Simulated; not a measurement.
# Phonon branches of CsH

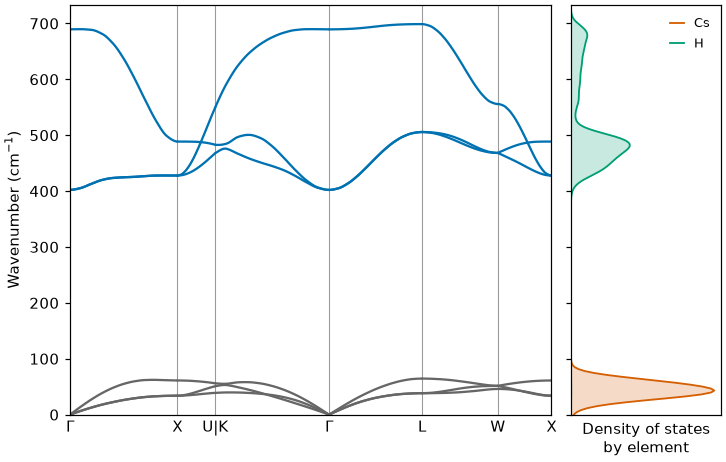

CsH, cubic, space group Fm3̄m (No. 225); a = 6.252 Å. The plot shows phonons computed with PBEsol from force constants that density-functional perturbation theory gave on 4 × 4 × 4 wavevectors, at the computed lattice constants. Acoustic and optical branches have colours of their own. The density of states beside it is slightly smoothed.

The primitive cell holds two atoms, which makes six branches: three acoustic ones and three optical ones. Between 64.5 and 402 cm⁻¹ there are no modes; this gap parts the acoustic from the optical branches. Cs has most of the kinetic energy under the gap (nearly 100 %), H over it (nearly 100 %). The slopes of the acoustic branches next to Γ give speeds of sound towards X of 1.3 km/s for the two transverse waves and 2.7 km/s for the longitudinal one. The LO–TO splitting is included. It puts the highest mode at Γ, approached from X, at 689 cm⁻¹; without it all modes there would lie at 402 cm⁻¹ or below.

| point | frequencies (cm⁻¹) |
| --- | --- |
| Γ | 0.0 (3×), 402 (2×), 689 |
| X | 33.9 (2×), 61.1, 428 (2×), 489 |
| U, K | 38.9, 50.8, 56.1, 468, 483, 550 |
| L | 38.4 (2×), 64.5, 506 (2×), 699 |
| W | 46.0, 51.5 (2×), 468 (2×), 556 |

Run time: 1.7 min on 2 threads of Arm Neoverse V2, shared host (DFPT phonons, PBEsol, CsH, 2 atoms, k-mesh 8×8×8, cutoff 420 eV, q-mesh 4×4×4).
